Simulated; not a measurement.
# Run report: C$_{2}$H$_{8}$N$_{2}$O$_{2}$W, geometry relaxation (part 1 of 3)

System: C$_{2}$H$_{8}$N$_{2}$O$_{2}$W.
Method: RKS r2SCAN-D4/def2-SVP.

The geometry: GFN2-xTB start. Figures and captions count atoms from 1; the log counts them from 0 in places.

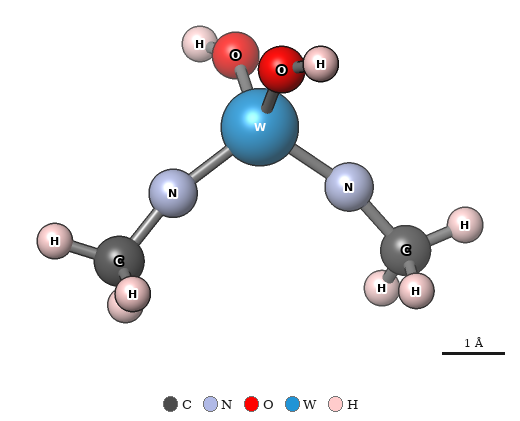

The structure as given in the input (ball-and-stick view, seen at a tilt). Sticks mark near contacts.

### Input
```yaml
crystal:
  periodic: [false, false, false]
  atoms:
    - {symbol: C, position_ang: [-0.556470, 0.163680, 2.548160]}
    - {symbol: C, position_ang: [2.214060, 0.089110, -1.369200]}
    - {symbol: N, position_ang: [-0.885090, -0.014220, 1.175670]}
    - {symbol: N, position_ang: [0.801340, 0.007210, -1.222960]}
    - {symbol: O, position_ang: [-1.880230, 1.357100, -1.346660]}
    - {symbol: O, position_ang: [-1.585280, -1.870450, -1.086460]}
    - {symbol: W, position_ang: [-0.876350, -0.132690, -0.611400]}
    - {symbol: H, position_ang: [-0.281720, 1.207450, 2.748700]}
    - {symbol: H, position_ang: [-1.407130, -0.088960, 3.195660]}
    - {symbol: H, position_ang: [0.291580, -0.473500, 2.835880]}
    - {symbol: H, position_ang: [2.516410, -0.075100, -2.412530]}
    - {symbol: H, position_ang: [2.582270, 1.077000, -1.061770]}
    - {symbol: H, position_ang: [2.713780, -0.667500, -0.749140]}
    - {symbol: H, position_ang: [-1.802230, 2.167160, -1.864200]}
    - {symbol: H, position_ang: [-1.844920, -2.746280, -0.779740]}
basis:
  gaussian: {orbitals: def2-SVP}
hamiltonian: {xc: r2scan, dispersion: d4}
scf: {lower_state_search: "off"}
output: {orbitals: {seedname: orbitals}}
relax: {f_tol: 0.02, max_steps: 100}
```

Run as:
```bash
dft run in.yaml --threads 4 --pin off --events-out ev --progress --plain --max-ram 4787MiB
```

### Output
```
Functional definition: r2SCAN
  name "r2SCAN"
  cite "Furness, Kaplan, Ning, Perdew & Sun, J. Phys. Chem. Lett. 11, 8208 (2020) doi:10.1021/acs.jpclett.0c02405"
  cite "Furness, Kaplan, Ning, Perdew & Sun, J. Phys. Chem. Lett. 11, 9248 (2020) doi:10.1021/acs.jpclett.0c03077"
  parent r2scan
  parameter k0 = 0.174
  parameter k1 = 0.065
  parameter a1 = 4.9479
  exchange = r2scan_x(k0 = k0, k1 = k1, a1 = a1)
  correlation = r2scan_c
these checks for a lower state are left out or cut short: stability, starts, cluster_reference, orbital_swaps, neighbouring_geometries, increment
1717 factors; their error is unknown
mean field evaluation 1: about -11068.5736 eV, gradient 1.2e2 eV
mean field evaluation 2: about -10847.9936 eV, gradient 3.0e2 eV
mean field evaluation 4: about -11094.3226 eV, gradient 3.4e1 eV
mean field evaluation 8: about -11096.5917 eV, gradient 1.2e0 eV
mean field evaluation 16: about -11096.5205 eV, gradient 3.5e-3 eV
mean field -11096.52052431 eV, -407.7896077765 hartree, gradient 3.4e-6 eV, S^2 0.000000; 0 other end points of the search recorded, 0 dependent functions left out
the calculation of the forces begins
reference -11096.52054848 eV, -407.7896086648 hartree; 32, 32 occupied and 124, 124 virtual orbitals, 1717 factors
relax step   1: F+E_penalty+E_count = -11096.61232515 eV  Δ(F+E_penalty+E_count) = +0.000e0 eV  max|allowed force component| = 1.321e0 eV/Å  Δτ_max = 0.0000 Å  (24 SCF iters, accepted)
these checks for a lower state are left out or cut short: stability, starts, cluster_reference, orbital_swaps, neighbouring_geometries, increment
1717 factors; their error is unknown
mean field evaluation 32: about -11096.6589 eV, gradient 2.9e-1 eV
mean field -11096.65904824 eV, -407.7946984372 hartree, gradient 1.6e-6 eV, S^2 0.000000; 0 other end points of the search recorded, 0 dependent functions left out
[... from here on the field's lines of each further geometry are left out, up to the last ...]
relax step   2: F+E_penalty+E_count = -11096.75250721 eV  Δ(F+E_penalty+E_count) = -1.402e-1 eV  max|allowed force component| = 3.557e-1 eV/Å  Δτ_max = 0.0741 Å  (29 SCF iters, accepted)
relax step   3: F+E_penalty+E_count = -11096.77853832 eV  Δ(F+E_penalty+E_count) = -2.603e-2 eV  max|allowed force component| = 2.972e-1 eV/Å  Δτ_max = 0.0631 Å  (22 SCF iters, accepted)
relax step   4: F+E_penalty+E_count = -11096.79021738 eV  Δ(F+E_penalty+E_count) = -1.168e-2 eV  max|allowed force component| = 9.783e-1 eV/Å  Δτ_max = 0.1950 Å  (27 SCF iters, accepted)
relax step   5: F+E_penalty+E_count = -11096.83506611 eV  Δ(F+E_penalty+E_count) = -4.485e-2 eV  max|allowed force component| = 3.339e-1 eV/Å  Δτ_max = 0.0366 Å  (22 SCF iters, accepted)
relax step   6: F+E_penalty+E_count = -11096.85126727 eV  Δ(F+E_penalty+E_count) = -1.620e-2 eV  max|allowed force component| = 2.248e-1 eV/Å  Δτ_max = 0.1520 Å  (29 SCF iters, accepted)
relax step   7: F+E_penalty+E_count = -11096.84855847 eV  Δ(F+E_penalty+E_count) = +2.709e-3 eV  max|allowed force component| = 4.940e-1 eV/Å  Δτ_max = 0.1093 Å  (29 SCF iters, rejected (line search))
relax step   8: F+E_penalty+E_count = -11096.85716315 eV  Δ(F+E_penalty+E_count) = -5.896e-3 eV  max|allowed force component| = 1.148e-1 eV/Å  Δτ_max = 0.0533 Å  (23 SCF iters, accepted)
relax step   9: F+E_penalty+E_count = -11096.86160544 eV  Δ(F+E_penalty+E_count) = -4.442e-3 eV  max|allowed force component| = 1.175e-1 eV/Å  Δτ_max = 0.1000 Å  (22 SCF iters, accepted)
relax step  10: F+E_penalty+E_count = -11096.86411108 eV  Δ(F+E_penalty+E_count) = -2.506e-3 eV  max|allowed force component| = 1.713e-1 eV/Å  Δτ_max = 0.0808 Å  (23 SCF iters, accepted)
relax step  11: F+E_penalty+E_count = -11096.86367956 eV  Δ(F+E_penalty+E_count) = +4.315e-4 eV  max|allowed force component| = 1.427e-1 eV/Å  Δτ_max = 0.0488 Å  (23 SCF iters, rejected (line search))
relax step  12: F+E_penalty+E_count = -11096.86647514 eV  Δ(F+E_penalty+E_count) = -2.364e-3 eV  max|allowed force component| = 7.564e-2 eV/Å  Δτ_max = 0.0238 Å  (23 SCF iters, accepted)
relax step  13: F+E_penalty+E_count = -11096.86883307 eV  Δ(F+E_penalty+E_count) = -2.358e-3 eV  max|allowed force component| = 2.665e-2 eV/Å  Δτ_max = 0.0794 Å  (22 SCF iters, accepted)
relax step  14: F+E_penalty+E_count = -11096.86528026 eV  Δ(F+E_penalty+E_count) = +3.553e-3 eV  max|allowed force component| = 2.926e-1 eV/Å  Δτ_max = 0.1468 Å  (21 SCF iters, rejected (line search))
relax step  15: F+E_penalty+E_count = -11096.87099485 eV  Δ(F+E_penalty+E_count) = -2.162e-3 eV  max|allowed force component| = 2.751e-2 eV/Å  Δτ_max = 0.0713 Å  (22 SCF iters, accepted)
relax step  16: F+E_penalty+E_count = -11096.87226064 eV  Δ(F+E_penalty+E_count) = -1.266e-3 eV  max|allowed force component| = 1.026e-1 eV/Å  Δτ_max = 0.0741 Å  (22 SCF iters, accepted)
relax step  17: F+E_penalty+E_count = -11096.87339294 eV  Δ(F+E_penalty+E_count) = -1.132e-3 eV  max|allowed force component| = 9.180e-2 eV/Å  Δτ_max = 0.0433 Å  (22 SCF iters, accepted)
relax step  18: F+E_penalty+E_count = -11096.87492741 eV  Δ(F+E_penalty+E_count) = -1.534e-3 eV  max|allowed force component| = 9.924e-2 eV/Å  Δτ_max = 0.0711 Å  (22 SCF iters, accepted)
relax step  19: F+E_penalty+E_count = -11096.87561607 eV  Δ(F+E_penalty+E_count) = -6.887e-4 eV  max|allowed force component| = 1.515e-1 eV/Å  Δτ_max = 0.0794 Å  (22 SCF iters, accepted)
relax step  20: F+E_penalty+E_count = -11096.87691213 eV  Δ(F+E_penalty+E_count) = -1.296e-3 eV  max|allowed force component| = 8.171e-2 eV/Å  Δτ_max = 0.0292 Å  (23 SCF iters, accepted)
relax step  21: F+E_penalty+E_count = -11096.87800899 eV  Δ(F+E_penalty+E_count) = -1.097e-3 eV  max|allowed force component| = 7.349e-3 eV/Å  Δτ_max = 0.0446 Å  (22 SCF iters, accepted)
relax step  22: F+E_penalty+E_count = -11096.87863968 eV  Δ(F+E_penalty+E_count) = -6.307e-4 eV  max|allowed force component| = 6.058e-2 eV/Å  Δτ_max = 0.0731 Å  (22 SCF iters, accepted)
relax step  23: F+E_penalty+E_count = -11096.87899793 eV  Δ(F+E_penalty+E_count) = -3.582e-4 eV  max|allowed force component| = 6.674e-2 eV/Å  Δτ_max = 0.0527 Å  (22 SCF iters, accepted)
relax step  24: F+E_penalty+E_count = -11096.87937699 eV  Δ(F+E_penalty+E_count) = -3.791e-4 eV  max|allowed force component| = 3.112e-2 eV/Å  Δτ_max = 0.0234 Å  (24 SCF iters, accepted)
relax step  25: F+E_penalty+E_count = -11096.87958885 eV  Δ(F+E_penalty+E_count) = -2.119e-4 eV  max|allowed force component| = 1.452e-2 eV/Å  Δτ_max = 0.0313 Å  (23 SCF iters, accepted)
the calculation of the forces begins
reference -11096.78590773 eV, -407.7993604373 hartree; 32, 32 occupied and 124, 124 virtual orbitals, 1717 factors
relax step  26: F+E_penalty+E_count = -11096.87967795 eV  Δ(F+E_penalty+E_count) = -8.910e-5 eV  max|allowed force component| = 2.261e-2 eV/Å  Δτ_max = 0.0370 Å  (22 SCF iters, accepted)
these checks for a lower state are left out or cut short: stability, starts, cluster_reference, orbital_swaps, neighbouring_geometries, increment
1717 factors; their error is unknown
mean field -11096.78592263 eV, -407.7993609851 hartree, gradient 2.5e-6 eV, S^2 0.000000; 0 other end points of the search recorded, 0 dependent functions left out
the calculation of the forces begins
reference -11096.78594621 eV, -407.7993618516 hartree; 32, 32 occupied and 124, 124 virtual orbitals, 1717 factors
relax step  27: F+E_penalty+E_count = -11096.87971780 eV  Δ(F+E_penalty+E_count) = -3.985e-5 eV  max|allowed force component| = 1.480e-2 eV/Å  Δτ_max = 0.0119 Å  (23 SCF iters, accepted)
```

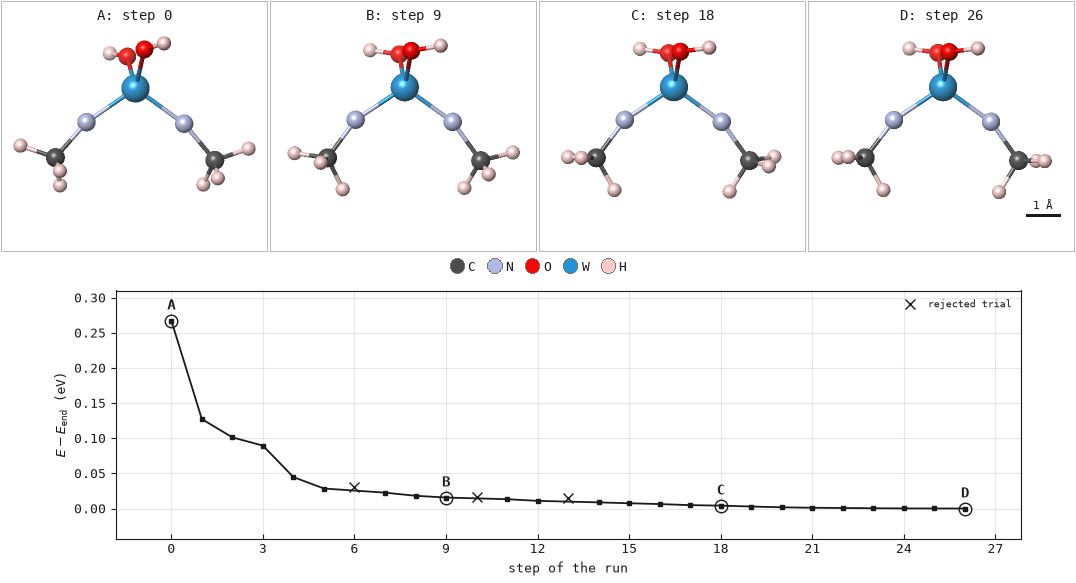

Frames of the relaxation (ball-and-stick view, seen on its broad side) above the curves, on which the letters mark them (the first geometry is step 0 here and step 1 in the log).

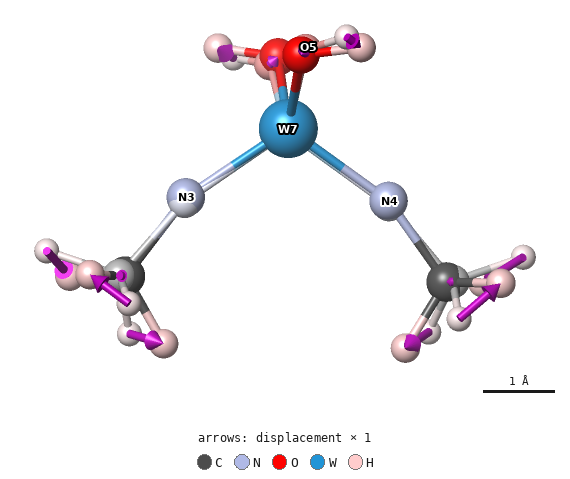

Start (faint) and end (solid) with the displacements as pink arrows, at true length (ball-and-stick view, seen on its broad side). The two geometries are laid on each other by the best rigid fit. The atom that moves furthest after the best rigid fit is H11 (0.96 Å). Largest moves by element: H 0.96 Å, O 0.19 Å, C 0.16 Å, N 0.07 Å, W 0.07 Å. Among the contacts that change: N3–W7 1.791 → 1.764 Å, O5–W7 1.941 → 1.922 Å, C1–H10 1.099 → 1.106 Å. Among the angles that change: W7–O6–H15 146.8° → 121.2°, W7–O5–H14 143.7° → 121.3°, C1–N3–W7 165.9° → 161.4°. Over 26 geometry steps the energy falls by 0.267 eV. Largest force component: 1.3 eV/Å at the start, 0.015 eV/Å at the end. The line search rejected the trial steps at points 6, 10, 13 (counted from 0) and went back. (Atoms are counted from 1 in the order of the input.)

```
Total energy: -11096.87974138 eV, -407.8028087606 hartree
Atom 0 at    -0.487308     0.033278     2.473624 Å, force     0.000521    -0.000038     0.001687 eV/Å
Atom 1 at     2.165867     0.087793    -1.287903 Å, force     0.014803    -0.000941    -0.000532 eV/Å
Atom 2 at    -0.921955    -0.054878     1.123748 Å, force    -0.000803     0.000769    -0.001009 eV/Å
Atom 3 at     0.746450     0.038686    -1.248962 Å, force    -0.003819     0.004240     0.000982 eV/Å
Atom 4 at    -1.867341     1.489514    -1.230443 Å, force    -0.001190     0.001326    -0.000271 eV/Å
Atom 5 at    -1.631078    -1.741681    -1.240726 Å, force     0.000156     0.000204     0.000298 eV/Å
Atom 6 at    -0.906160    -0.066266    -0.640313 Å, force     0.002191    -0.004380    -0.000513 eV/Å
Atom 7 at    -0.902262     0.932487     2.964905 Å, force    -0.000107     0.000040     0.000037 eV/Å
Atom 8 at    -0.828666    -0.843710     3.053417 Å, force    -0.000232    -0.000193    -0.000345 eV/Å
Atom 9 at     0.614337     0.080492     2.558024 Å, force     0.000283    -0.000095    -0.000187 eV/Å
Atom 10 at     2.578901    -0.801517    -1.799274 Å, force    -0.004352     0.009788     0.005836 eV/Å
Atom 11 at     2.512199     0.977247    -1.846135 Å, force    -0.003124    -0.010628     0.005913 eV/Å
Atom 12 at     2.612607     0.133823    -0.276879 Å, force    -0.004808    -0.000247    -0.011728 eV/Å
Atom 13 at    -1.537052     2.038544    -1.952830 Å, force     0.000280    -0.000299    -0.000043 eV/Å
Atom 14 at    -2.148518    -2.303803    -0.650242 Å, force     0.000200     0.000453    -0.000125 eV/Å
Dipole moment:     0.244983     0.019186     0.174058 e Å
Checks for a lower state left out: stability, starts, cluster_reference, orbital_swaps, neighbouring_geometries, increment
```

### Trajectory as extended XYZ (Å, eV, eV/Å), 27 frames, from step=1 to step=27
```
15
Properties=species:S:1:pos:R:3:forces:R:3 step=1 energy=-11096.61233
C    -0.5565    0.1637    2.5482    0.1069  -0.0673  -0.4933
C     2.2141    0.0891   -1.3692   -0.4351  -0.0102   0.2357
N    -0.8851   -0.0142    1.1757   -0.2386  -0.0176  -1.3205
N     0.8013    0.0072   -1.2230   -1.3057  -0.2465   0.2568
O    -1.8802    1.3571   -1.3467    0.0929  -0.7840   0.4530
O    -1.5853   -1.8704   -1.0865    0.2541   0.8310  -0.1850
W    -0.8763   -0.1327   -0.6114    0.6566   0.1619   0.4165
H    -0.2817    1.2074    2.7487    0.0673   0.2236   0.1063
H    -1.4071   -0.0890    3.1957   -0.1790  -0.0561   0.1014
H     0.2916   -0.4735    2.8359    0.1839  -0.0951   0.1513
H     2.5164   -0.0751   -2.4125    0.0373  -0.0449  -0.2044
H     2.5823    1.0770   -1.0618    0.1536   0.2035   0.0623
H     2.7138   -0.6675   -0.7491    0.1782  -0.1309   0.1076
H    -1.8022    2.1672   -1.8642    0.2865  -0.2303   0.0999
H    -1.8449   -2.7463   -0.7797    0.1413   0.2630   0.2125
15
Properties=species:S:1:pos:R:3:forces:R:3 step=2 energy=-11096.75251
C    -0.5313    0.1679    2.5028    0.0262  -0.0356  -0.1623
C     2.1828    0.0795   -1.3303   -0.1453  -0.0022   0.0663
N    -0.8914   -0.0080    1.1390   -0.0578   0.0034   0.3091
N     0.7686   -0.0104   -1.2169    0.2585   0.0590  -0.1587
O    -1.9053    1.3070   -1.3121   -0.3557   0.2580  -0.0755
O    -1.5797   -1.8131   -1.1292   -0.1623  -0.2846  -0.3127
W    -0.8809   -0.1291   -0.6162    0.0133  -0.0601   0.0176
H    -0.2754    1.2201    2.7140    0.0159   0.0588   0.0390
H    -1.3703   -0.1080    3.1647   -0.0246  -0.0085   0.0465
H     0.3372   -0.4543    2.7826    0.0534  -0.0108   0.0456
H     2.5041   -0.1029   -2.3704    0.0394  -0.0135  -0.0411
H     2.5478    1.0790   -1.0366    0.0547   0.0470   0.0151
H     2.6872   -0.6639   -0.6894    0.0516  -0.0313   0.0315
H    -1.7763    2.1138   -1.8211    0.1685  -0.0969   0.0155
H    -1.8171   -2.6776   -0.7809    0.0644   0.1171   0.1640
```

The r2SCAN-D4/def2-SVP relaxation behind this (15 atoms in its input) took 86 s of wall time on 4 threads of Arm Neoverse V1. The host was shared with other jobs. The program was a development build.
